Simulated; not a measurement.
# MgF2 (P4_2/mnm): O_F, q = +1

How does the lattice of MgF2 (P4_2/mnm) respond to O_F at charge +1, and which states lie at the filling edge? The model is a cell of 72 host atoms with 1 F taken out and 1 O put in.

Calculated with an electronic-structure code; plane-wave PAW DFT, PBEsol; relaxation and single points of a defect supercell at fixed charge in a uniform background.

### Step 1. The structure

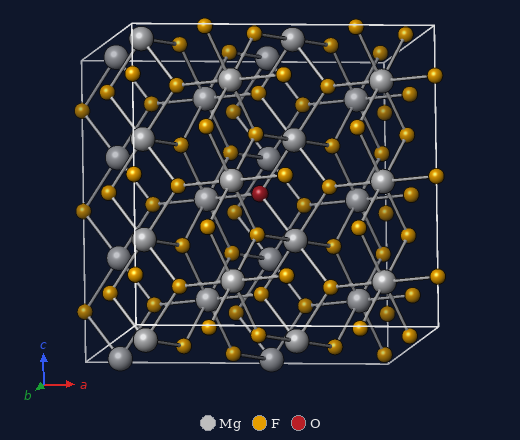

Start, viewed slightly off an axis; magnesium light grey, fluorine orange, oxygen red. Bonds to atoms that aren't drawn are left out. Some periodic images of atoms are drawn too.

The cell holds 72 atoms: 24 Mg, 47 F and 1 O. Its edges and angles: a = 9.279 Å, b = 9.279 Å, c = 9.191 Å, α = 90.0°, β = 90.0°, γ = 90.0°. It derives from MgF2 (space group P4_2/mnm). Nearest the centre at fractional (0.402, 0.598, 0.500): O28 at 0.00 Å, Mg25 at 1.99 Å, Mg62 at 2.00 Å, Mg68 at 2.00 Å, F48 at 2.58 Å, F29 at 2.82 Å, F15 at 2.82 Å, F35 at 2.82 Å. The cell carries charge +1.

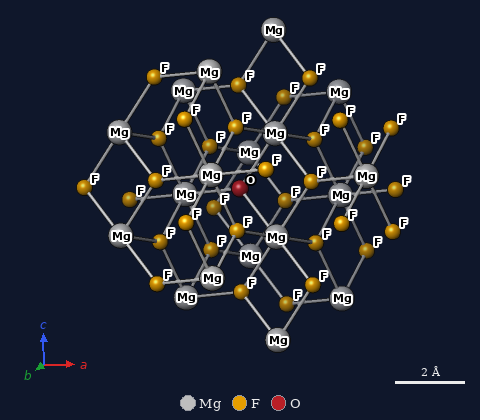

The atoms within 5 Å of the centre.

Coordinates:

```xyz
72
Lattice="9.2787 0.0000 0.0000 0.0000 9.2787 0.0000 0.0000 0.0000 9.1909" Properties=species:S:1:pos:R:3 pbc="T T T"
Mg    2.3197    2.3197    1.5318
Mg    0.0000    0.0000    0.0000
F     3.2315    3.2315    0.0000
F     3.7276    0.9118    1.5318
F     1.4079    1.4079    0.0000
F     0.9118    3.7276    1.5318
Mg    2.3197    2.3197    4.5955
Mg    0.0000    0.0000    3.0636
F     3.2315    3.2315    3.0636
F     3.7276    0.9118    4.5955
F     1.4079    1.4079    3.0636
F     0.9118    3.7276    4.5955
Mg    2.3197    2.3197    7.6591
Mg    0.0000    0.0000    6.1273
F     3.2315    3.2315    6.1273
F     3.7276    0.9118    7.6591
F     1.4079    1.4079    6.1273
F     0.9118    3.7276    7.6591
Mg    2.3197    6.9591    1.5318
Mg    0.0000    4.6394    0.0000
F     3.2315    7.8709    0.0000
F     3.7276    5.5512    1.5318
F     1.4079    6.0472    0.0000
F     0.9118    8.3669    1.5318
Mg    2.3197    6.9591    4.5955
Mg    0.0000    4.6394    3.0636
F     3.2315    7.8709    3.0636
O     3.7276    5.5512    4.5955
F     1.4079    6.0472    3.0636
F     0.9118    8.3669    4.5955
Mg    2.3197    6.9591    7.6591
Mg    0.0000    4.6394    6.1273
F     3.2315    7.8709    6.1273
F     3.7276    5.5512    7.6591
F     1.4079    6.0472    6.1273
F     0.9118    8.3669    7.6591
Mg    6.9591    2.3197    1.5318
Mg    4.6394    0.0000    0.0000
F     7.8709    3.2315    0.0000
F     8.3669    0.9118    1.5318
F     6.0472    1.4079    0.0000
F     5.5512    3.7276    1.5318
Mg    6.9591    2.3197    4.5955
Mg    4.6394    0.0000    3.0636
F     7.8709    3.2315    3.0636
F     8.3669    0.9118    4.5955
F     6.0472    1.4079    3.0636
F     5.5512    3.7276    4.5955
Mg    6.9591    2.3197    7.6591
Mg    4.6394    0.0000    6.1273
F     7.8709    3.2315    6.1273
F     8.3669    0.9118    7.6591
F     6.0472    1.4079    6.1273
F     5.5512    3.7276    7.6591
Mg    6.9591    6.9591    1.5318
Mg    4.6394    4.6394    0.0000
F     7.8709    7.8709    0.0000
F     8.3669    5.5512    1.5318
F     6.0472    6.0472    0.0000
F     5.5512    8.3669    1.5318
Mg    6.9591    6.9591    4.5955
Mg    4.6394    4.6394    3.0636
F     7.8709    7.8709    3.0636
F     8.3669    5.5512    4.5955
F     6.0472    6.0472    3.0636
F     5.5512    8.3669    4.5955
Mg    6.9591    6.9591    7.6591
Mg    4.6394    4.6394    6.1273
F     7.8709    7.8709    6.1273
F     8.3669    5.5512    7.6591
F     6.0472    6.0472    6.1273
F     5.5512    8.3669    7.6591
```

Known beforehand: the electronic dielectric constant, (2.03, 2.03, 2.06), and the static one, (5.73, 5.73, 4.84), from a response run on this crystal (DFPT, PBEsol) at that run's own cell.

The cell's shortest repeat is 9.2 Å.

### Step 2. Relaxing the atoms, PBEsol

Each atom starts 0.05 Å or so off its site in a random direction: a symmetric start keeps its symmetry, and would miss off-centre moves and Jahn–Teller distortions. Forces are taken at one point at (¼, ¼, ¼). The cell holds 1 electron fewer than the neutral one, with a uniform background that keeps it neutral on the whole.

A first try with fixed occupations did not converge (152 cycles in all, 1.7 min). This run has a Fermi–Dirac width of 0.01 eV.

Contents of qp1.relax_smeared/input.yaml:

```yaml
crystal:
  lattice:
    - [4.63936861, 0.0, 0.0]
    - [0.0, 4.63936861, 0.0]
    - [0.0, 0.0, 3.06364118]
  atoms:
    - { symbol: Mg, position: [0.5, 0.5, 0.5] }
    - { symbol: Mg, position: [0.0, 0.0, 0.0] }
    - { symbol: F, position: [0.69653738, 0.69653738, 0.0] }
    - { symbol: F, position: [0.80346262, 0.19653738, 0.5] }
    - { symbol: F, position: [0.30346262, 0.30346262, 0.0] }
    - { symbol: F, position: [0.19653738, 0.80346262, 0.5] }
  supercell: [2, 2, 3]
  defects: [{ substitution: { at: 27, symbol: O } }]
total_charge: 1
basis:
  ecutwfc: 420
  xc_grid: 2
hamiltonian:
  xc: pbesol
  pseudopotentials: { kind: paw, paw: { folder: soft_1 }, xc_functional: pbe }
kpoints:
  mp_grid: { grid: [1, 1, 1], shift: [0.25, 0.25, 0.25] }
scf:
  occupations: { method: fermi_dirac, width: 0.01 }
  max_iter: 100
output:
  forces: true
  charged_corrections: { epsilon: [2.03, 2.03, 2.06], static_epsilon: [5.73, 5.73, 4.84] }
relax:
  f_tol: 0.02
  max_steps: 80
  random_displacement: { amplitude: 0.05, seed: 8048 }
checkpoint:
  write: "../qp1.relax_smeared.run"
  compress: false
  write_wavefunctions: true
  write_every: 100000
```

On the command line:

```
$ dft run input.yaml --threads 4 --pin off --max-ram 15073MiB --backend cpu --events-out ev --progress --plain --runs-dir out
```

Numbers of over 12 decimals in the logs are rounded to 6 here.

The program printed:

```text
[... repeated set-up lines and file paths are left out, and long positions are rounded to six places ...]
Engine: dft, x86_64-unknown-linux-gnu
Pseudopotentials: kind: paw
Pseudopotential: Mg, paw, valence charge 10, recommended cutoff 420 eV (normal), soft_1/Mg.paw
Pseudopotential: F, paw, valence charge 7, recommended cutoff 420 eV (normal), soft_1/F.paw
Pseudopotential: O, paw, valence charge 6, recommended cutoff 420 eV (normal), soft_1/O.paw
Functional definition: PBEsol
  exchange = pbesol_x
  correlation = pbesol_c
Crystal: 72 atoms, lattice volume = 791.292 Å³
Basis set: ecut = 420 eV, 15483 PW (Γ), exchange–correlation on 128×128×128 points (8 copies of the dense FFT grid, shifted against one another)
Bands: 359, of which v1, the nominal top of the filled ones, is band 287 counted from 1 (286 counted from 0)
Symmetry: 1 space group operations
k-points: 1
Non-local potential: Mg, projectors of the file, l = 0: 3, l = 1: 2, l = 2: 1
Non-local potential: F, projectors of the file, l = 0: 2, l = 1: 2, l = 2: 1
Non-local potential: O, projectors of the file, l = 0: 2, l = 1: 2, l = 2: 1
PAW form: soft (Blöchl's): semilocal exchange-correlation on the pseudo side does not see the compensation charge
PAW frozen core: Mg, regenerated for the run's functional, and the local potential with it (the file was generated under x = pbe(κ = 0.804, μ = 0.219515), c = pbe(β = 0.066725))
PAW frozen core: F, regenerated for the run's functional, and the local potential with it (the file was generated under x = pbe(κ = 0.804, μ = 0.219515), c = pbe(β = 0.066725))
PAW frozen core: O, regenerated for the run's functional, and the local potential with it (the file was generated under x = pbe(κ = 0.804, μ = 0.219515), c = pbe(β = 0.066725))
PAW one-centre angular grid: Mg, 110 points (default); XC on 64 Gauss nodes
PAW one-centre angular grid: F, 110 points (default); XC on 64 Gauss nodes
PAW one-centre angular grid: O, 110 points (default); XC on 64 Gauss nodes
Initial density: superposition of atomic densities (chi_scale 0.1, normalization cell, long waves kept (reshape's long-wave potential 0.28 eV rms))
Initial wavefunctions: pseudopotential atomic-orbital guess
Functional: x = pbesol(κ = 0.804, μ = 0.123457), c = pbesol(β = 0.046)
SCF iter   1: F=—  HF=-84219.522642 eV  |F-HF|=—  |Δ(HF+E_count)|=         —  Δρ=1.25e-1  dr2=1.00e2  ethr=3.10e-3  ⟨swp⟩=6.0  Hψ=1390  notcnv=0  defer=22
preconditioner: auto → Resta (q_TF=auto, 2.586 Å⁻¹)  ε∞=3.0  [insulator: Δε(μ)=0.199 eV  Ē_g=18.212 eV  σ=0.010 eV  W_gap=1.00  n_scr=250 (ndim 8)  ℏωp=25.8 eV  f_vac=0.003  D(μ)=0.02/eV (n_scr^D=0)  ε∞_Penn≈3.0]
SCF iter   2: F=—  HF=-84194.431587 eV  |F-HF|=—  |Δ(HF+E_count)|=    2.51e1  Δρ=6.11e-2  dr2=2.49e1  ethr=3.10e-3  ⟨swp⟩=3.0  Hψ=686  notcnv=0  defer=67
SCF iter   3: F=—  HF=-84190.695449 eV  |F-HF|=—  |Δ(HF+E_count)|=    3.74e0  Δρ=3.94e-2  dr2=1.84e1  ethr=3.10e-3  ⟨swp⟩=2.0  Hψ=562  notcnv=0  defer=67
SCF iter   4: F=—  HF=-84189.141239 eV  |F-HF|=—  |Δ(HF+E_count)|=    1.55e0  Δρ=2.76e-2  dr2=7.56e0  ethr=3.10e-3  ⟨swp⟩=3.0  Hψ=444  notcnv=0  defer=67
SCF iter   5: F=—  HF=-84188.556143 eV  |F-HF|=—  |Δ(HF+E_count)|=   5.85e-1  Δρ=2.81e-2  dr2=4.17e0  ethr=1.32e-3  ⟨swp⟩=2.0  Hψ=417  notcnv=0  defer=67
SCF iter   6: F=—  HF=-84188.396585 eV  |F-HF|=—  |Δ(HF+E_count)|=   1.60e-1  Δρ=1.98e-2  dr2=2.21e0  ethr=7.26e-4  ⟨swp⟩=2.0  Hψ=440  notcnv=0  defer=67
SCF iter   7: F=—  HF=-84188.347029 eV  |F-HF|=—  |Δ(HF+E_count)|=   4.96e-2  Δρ=1.28e-2  dr2=1.64e0  ethr=3.85e-4  ⟨swp⟩=2.0  Hψ=414  notcnv=0  defer=67
SCF iter   8: F=—  HF=-84188.308975 eV  |F-HF|=—  |Δ(HF+E_count)|=   3.81e-2  Δρ=7.97e-3  dr2=3.39e-1  ethr=2.86e-4  ⟨swp⟩=1.0  Hψ=292  notcnv=0  defer=67
SCF iter   9: F=—  HF=-84188.382910 eV  |F-HF|=—  |Δ(HF+E_count)|=   7.39e-2  Δρ=2.12e-2  dr2=5.36e0  ethr=5.90e-5  ⟨swp⟩=3.0  Hψ=444  notcnv=0  defer=67  recentre
SCF iter  10: F=—  HF=-84188.294653 eV  |F-HF|=—  |Δ(HF+E_count)|=   8.83e-2  Δρ=2.68e-3  dr2=4.45e-2  ethr=5.90e-5  ⟨swp⟩=2.0  Hψ=417  notcnv=0  defer=67
SCF iter  11: F=—  HF=-84188.296393 eV  |F-HF|=—  |Δ(HF+E_count)|=   1.74e-3  Δρ=6.35e-3  dr2=3.51e-1  ethr=7.75e-6  ⟨swp⟩=3.0  Hψ=444  notcnv=0  defer=67  recentre
SCF iter  12: F=—  HF=-84188.291880 eV  |F-HF|=—  |Δ(HF+E_count)|=   4.51e-3  Δρ=3.60e-3  dr2=9.77e-2  ethr=7.75e-6  ⟨swp⟩=2.0  Hψ=436  notcnv=0  defer=67
SCF iter  13: F=—  HF=-84188.300628 eV  |F-HF|=—  |Δ(HF+E_count)|=   8.75e-3  Δρ=8.32e-3  dr2=6.28e-1  ethr=7.75e-6  ⟨swp⟩=3.0  Hψ=445  notcnv=0  defer=67  recentre
SCF iter  14: F=—  HF=-84188.295111 eV  |F-HF|=—  |Δ(HF+E_count)|=   5.52e-3  Δρ=4.48e-3  dr2=5.34e-2  ethr=7.75e-6  ⟨swp⟩=2.0  Hψ=441  notcnv=0  defer=67
SCF iter  15: F=—  HF=-84188.292478 eV  |F-HF|=—  |Δ(HF+E_count)|=   2.63e-3  Δρ=3.41e-3  dr2=4.85e-2  ethr=7.75e-6  ⟨swp⟩=1.0  Hψ=292  notcnv=0  defer=67
SCF iter  16: F=—  HF=-84188.289518 eV  |F-HF|=—  |Δ(HF+E_count)|=   2.96e-3  Δρ=5.35e-4  dr2=1.21e-3  ethr=7.75e-6  ⟨swp⟩=2.0  Hψ=436  notcnv=0  defer=67
SCF iter  17: F=—  HF=-84188.291302 eV  |F-HF|=—  |Δ(HF+E_count)|=   1.78e-3  Δρ=5.24e-4  dr2=7.19e-4  ethr=2.10e-7  ⟨swp⟩=2.0  Hψ=293  notcnv=0  defer=67
SCF iter  18: F=—  HF=-84188.291274 eV  |F-HF|=—  |Δ(HF+E_count)|=   2.82e-5  Δρ=1.61e-4  dr2=1.44e-4  ethr=1.25e-7  ⟨swp⟩=1.0  Hψ=292  notcnv=0  defer=67
SCF iter  19: F=—  HF=-84188.291271 eV  |F-HF|=—  |Δ(HF+E_count)|=   2.76e-6  Δρ=6.19e-5  dr2=3.82e-5  ethr=2.52e-8  ⟨swp⟩=1.0  Hψ=359  notcnv=0  defer=67
SCF iter  20: F=-84188.291267 eV  HF=-84188.291270 eV  |F-HF|=2.60e-6  |Δ(HF+E_count)|=   1.16e-6  Δρ=2.92e-5  dr2=3.57e-6  ethr=1.74e-9  ⟨swp⟩=2.0  Hψ=857  notcnv=0
SCF 1 converged in 20 iterations: F = -84188.291267 eV  dr2 = 3.57e-6
  greatest PAW one-centre occupation: 1.000 electrons in one spin orbital (limit 2), on the Mg atom at site 67 (counted from 0), in its partial waves of l = 0
relax step   1: F+E_penalty+E_count = -84188.29126731 eV  Δ(F+E_penalty+E_count) = +0.000e0 eV  max|allowed force component| = 7.909e-1 eV/Å  Δτ_max = 0.0000 Å  (20 SCF iters, dr2 threshold 1.00e-5 eV, accepted)
[... the SCF cycles and remarks between the steps are left out from here to the last step ...]
relax step   2: F+E_penalty+E_count = -84188.70599324 eV  Δ(F+E_penalty+E_count) = -4.147e-1 eV  max|allowed force component| = 6.235e-1 eV/Å  Δτ_max = 0.0343 Å  (17 SCF iters, dr2 threshold 3.91e-5 eV, accepted)
relax step   3: F+E_penalty+E_count = -84189.10011220 eV  Δ(F+E_penalty+E_count) = -3.941e-1 eV  max|allowed force component| = 6.343e-2 eV/Å  Δτ_max = 0.0889 Å  (18 SCF iters, dr2 threshold 2.43e-5 eV, accepted)
SCF iter   1: F=—  HF=-84189.102836 eV  |F-HF|=—  |Δ(HF+E_count)|=         —  Δρ=3.27e-3  dr2=6.61e-2  ethr=1.07e-4  ⟨swp⟩=4.0  Hψ=708  notcnv=0  defer=67
SCF iter   2: F=—  HF=-84189.173235 eV  |F-HF|=—  |Δ(HF+E_count)|=   7.04e-2  Δρ=2.45e-2  dr2=1.67e0  ethr=1.15e-5  ⟨swp⟩=2.0  Hψ=562  notcnv=0  defer=67  recentre
SCF iter   3: F=—  HF=-84189.102091 eV  |F-HF|=—  |Δ(HF+E_count)|=   7.11e-2  Δρ=1.82e-3  dr2=2.43e-2  ethr=1.15e-5  ⟨swp⟩=2.0  Hψ=441  notcnv=0  defer=67
SCF iter   4: F=—  HF=-84189.102506 eV  |F-HF|=—  |Δ(HF+E_count)|=   4.14e-4  Δρ=3.61e-3  dr2=4.21e-2  ethr=4.23e-6  ⟨swp⟩=2.0  Hψ=293  notcnv=0  defer=67
SCF iter   5: F=—  HF=-84189.101475 eV  |F-HF|=—  |Δ(HF+E_count)|=   1.03e-3  Δρ=1.37e-3  dr2=7.91e-3  ethr=4.23e-6  ⟨swp⟩=1.0  Hψ=292  notcnv=0  defer=67
SCF iter   6: F=—  HF=-84189.101288 eV  |F-HF|=—  |Δ(HF+E_count)|=   1.87e-4  Δρ=3.61e-4  dr2=8.18e-4  ethr=1.38e-6  ⟨swp⟩=1.0  Hψ=292  notcnv=0  defer=67
SCF iter   7: F=—  HF=-84189.101315 eV  |F-HF|=—  |Δ(HF+E_count)|=   2.74e-5  Δρ=5.65e-4  dr2=1.34e-3  ethr=1.43e-7  ⟨swp⟩=2.0  Hψ=435  notcnv=0  defer=67
SCF iter   8: F=—  HF=-84189.101277 eV  |F-HF|=—  |Δ(HF+E_count)|=   3.83e-5  Δρ=1.83e-4  dr2=2.46e-4  ethr=1.43e-7  ⟨swp⟩=1.0  Hψ=292  notcnv=0  defer=67
SCF iter   9: F=—  HF=-84189.101263 eV  |F-HF|=—  |Δ(HF+E_count)|=   1.41e-5  Δρ=1.39e-4  dr2=2.12e-4  ethr=4.29e-8  ⟨swp⟩=2.0  Hψ=293  notcnv=0  defer=67
SCF iter  10: F=—  HF=-84189.101237 eV  |F-HF|=—  |Δ(HF+E_count)|=   2.57e-5  Δρ=4.19e-5  dr2=1.08e-5  ethr=3.70e-8  ⟨swp⟩=2.0  Hψ=294  notcnv=0  defer=67
SCF iter  11: F=—  HF=-84189.103147 eV  |F-HF|=—  |Δ(HF+E_count)|=   1.91e-3  Δρ=3.94e-5  dr2=5.50e-6  ethr=1.88e-9  ⟨swp⟩=2.0  Hψ=436  notcnv=0  defer=67
SCF iter  12: F=—  HF=-84189.103147 eV  |F-HF|=—  |Δ(HF+E_count)|=   2.20e-7  Δρ=1.97e-5  dr2=1.84e-6  ethr=9.59e-10  ⟨swp⟩=2.0  Hψ=436  notcnv=0  defer=67
SCF iter  13: F=—  HF=-84189.103147 eV  |F-HF|=—  |Δ(HF+E_count)|=   2.83e-7  Δρ=5.78e-5  dr2=1.00e-5  ethr=3.20e-10  ⟨swp⟩=2.0  Hψ=436  notcnv=0  defer=67  recentre
SCF iter  14: F=—  HF=-84189.103147 eV  |F-HF|=—  |Δ(HF+E_count)|=   3.32e-7  Δρ=1.45e-5  dr2=9.79e-7  ethr=3.20e-10  ⟨swp⟩=2.0  Hψ=436  notcnv=0  defer=67
SCF iter  15: F=—  HF=-84189.103147 eV  |F-HF|=—  |Δ(HF+E_count)|=   7.19e-9  Δρ=2.66e-5  dr2=2.44e-6  ethr=1.71e-10  ⟨swp⟩=2.0  Hψ=436  notcnv=0  defer=67  recentre
SCF iter  16: F=—  HF=-84189.103147 eV  |F-HF|=—  |Δ(HF+E_count)|=   7.54e-8  Δρ=4.48e-6  dr2=1.23e-7  ethr=1.71e-10  ⟨swp⟩=2.0  Hψ=293  notcnv=0  defer=67
SCF iter  17: F=—  HF=-84189.103147 eV  |F-HF|=—  |Δ(HF+E_count)|=   1.36e-8  Δρ=8.69e-6  dr2=2.37e-7  ethr=1.74e-11  ⟨swp⟩=3.0  Hψ=932  notcnv=0
SCF iter  18: F=—  HF=-84189.103147 eV  |F-HF|=—  |Δ(HF+E_count)|=   3.39e-9  Δρ=8.38e-6  dr2=2.13e-7  ethr=2.14e-11  ⟨swp⟩=2.0  Hψ=293  notcnv=0  defer=67
SCF iter  19: F=-84189.103147 eV  HF=-84189.103147 eV  |F-HF|=2.87e-8  |Δ(HF+E_count)|=   3.81e-9  Δρ=3.41e-6  dr2=5.08e-8  ethr=1.74e-11  ⟨swp⟩=2.0  Hψ=903  notcnv=0
SCF 4 converged in 19 iterations: F = -84189.103147 eV  dr2 = 5.08e-8
relax step   4: F+E_penalty+E_count = -84189.10314663 eV  Δ(F+E_penalty+E_count) = -3.034e-3 eV  max|allowed force component| = 1.086e-2 eV/Å  Δτ_max = 0.0101 Å  (19 SCF iters, accepted)
NSCF: frozen V_eff on 1 k-points
the band table was solved once a step of the walk had ended and its energy, with any forces and stress, was formed, with the checks that follow a solve (1383 applications of the Hamiltonian). They found nothing against the state; [...]
SCF converged after 19 iterations
Free energy (F): -84189.103147 eV
Harris-Foulkes:  -84189.103147 eV  (|F-HF|=2.87e-8)
Internal energy: -84189.089690 eV  (E = F + TS)
E sigma→0 (E₀):  -84189.096418 eV
Entropy (-TS):   -0.013457 eV (-0.187 meV/atom)
Fermi energy:    2.148285 eV
--- Per-component energies (eV) ---
  E_band       = -9882.826317
  E_kinetic    = 11198.597469
  E_local      = -66088.247693  (includes V_loc(G=0)·N_el)
  E_nonlocal   = 8851.746981
  E_hartree    = 23086.279701
  E_xc         = -4290.468761
  E_vxc        = -5540.867578  (∫ρ·V_xc dr)
  E_paw        = -16428.973634  (= ΣΔE_a)
  E_vpaw       = -4476.648391  (= ΣTr[D̂ρ^β])
  E_aug_tail   = 0.030582  (compensation charges beyond the density's cutoff)
  E_ewald      = -40521.497123
  E_core_change = 3.442789  (= ΣΔE_core)
  E_smearing   = -0.013457  (= −TS)
  E_closure    = -0.000000  (closes the sum)
  E_deformation_potential = 12.843047  (in the stress; not in F)
  Σ components = -84189.103147   (vs F -84189.103147, Δ=0.00e0)
--- Forces (eV/Å), atoms counted from 1 ---
  atom   1  Mg     0.00070766     0.00456667    -0.00293218
  atom   2  Mg     0.00165447     0.00037915     0.00293612
  [... 12 atoms left out ...]
  atom  15  F     -0.00301410    -0.00186871    -0.00061059
  [... 9 atoms left out ...]
  atom  25  Mg     0.00931924     0.00434335    -0.00116369
  [... 2 atoms left out ...]
  atom  28  O      0.00680426    -0.00596425     0.00043504
  atom  29  F     -0.00171730    -0.00301721     0.00033643
  [... 3 atoms left out ...]
  atom  33  F      0.00345559     0.00303762    -0.00065479
  [... 1 atom left out ...]
  atom  35  F     -0.00062760    -0.00258670    -0.00015015
  [... 12 atoms left out ...]
  atom  48  F     -0.00089737     0.00149614     0.00182381
  [... 13 atoms left out ...]
  atom  62  Mg     0.01069125    -0.00514775    -0.00076279
  [... 5 atoms left out ...]
  atom  68  Mg    -0.00131903    -0.00879986    -0.00268668
  [... 2 atoms left out ...]
  atom  71  F     -0.00342765     0.00523263    -0.00793392
  [... 1 atom left out ...]
  max |Σ_I F_I| component: 6.44e-5 eV/Å
--- Charged-cell corrections in eV (Makov–Payne, q = +1.000 e, ε = [5.730, 5.730, 4.840]) ---
  F (periodic)     = -84189.103147  (uncorrected; the corrections below are reported, never added to it)
  E_corr1          = +0.406973  (monopole, q²α_M/2ε̄L, of the cell on which ε is isotropic)
  F Makov-Payne    = -84188.696174  (F + E_corr1; no measured alignment; for a localised charge, not one spread in a band: unchecked)
  no potential alignment in this run, which stands beside a crystal: run the host's input off dft write-host-input, and read the two finished runs by dft place-levels (neither reads a slab, a wire or a sheet, whose cell leaves a vacuum)
--- Band table (eV) ---
  k-point 0: bands = ["-68.2414", "-68.2372", "-68.2160", "-68.2150", [... 351 left out ...] "17.7406", "17.7779", "17.8482", "17.8844"]
--- Relaxed structure (4 steps of the walk, 4 accepted, 0 SCFs on fresh bases) ---
  F+E_penalty+E_count = -84189.10314663 eV   max|allowed force component| = 1.086e-2 eV/Å
  atoms:
    - { symbol: Mg, position: [0.247986, 0.250102, 0.165533] }
    - { symbol: Mg, position: [0.001046, -0.001808, -0.000470] }
    [... 12 atoms left out ...]
    - { symbol: F, position: [0.347141, 0.350983, 0.662947] }
    [... 9 atoms left out ...]
    - { symbol: Mg, position: [0.241932, 0.756699, 0.499622] }
    [... 2 atoms left out ...]
    - { symbol: O, position: [0.397380, 0.601466, 0.499624] }
    - { symbol: F, position: [0.151008, 0.651260, 0.333915] }
    [... 3 atoms left out ...]
    - { symbol: F, position: [0.347925, 0.847809, 0.665056] }
    [... 1 atom left out ...]
    - { symbol: F, position: [0.151024, 0.650952, 0.665161] }
    [... 12 atoms left out ...]
    - { symbol: F, position: [0.599150, 0.399998, 0.499537] }
    [... 13 atoms left out ...]
    - { symbol: Mg, position: [0.503412, 0.495143, 0.329996] }
    [... 5 atoms left out ...]
    - { symbol: Mg, position: [0.504154, 0.495705, 0.669202] }
    [... 2 atoms left out ...]
    - { symbol: F, position: [0.648797, 0.652189, 0.663563] }
    [... 1 atom left out ...]
```

Run time: 67 s. Hardware: 4 threads of Intel Xeon Platinum 8375C at 2.90GHz (Ice Lake), shared host; peak memory 1.9 GiB; 4 min of CPU time.

[end of part 1 of 2]

[Logs are printed without paths, hosts, clocks, repeated set-up lines and the standing remarks that a program may print on its own settings, such as how far it seeks lower states.]

[Hosts, paths, dates, database ids (printed as entryN), source tags and the programs' standing remarks are cut or masked in the printed files.]

[A defect's name tells the site on which it was built; relaxed atoms can leave that site.]

[For some hosts the program warned that the k-mesh of the response run may be too coarse for force constants and the static dielectric constant; such warnings are not shown here.]
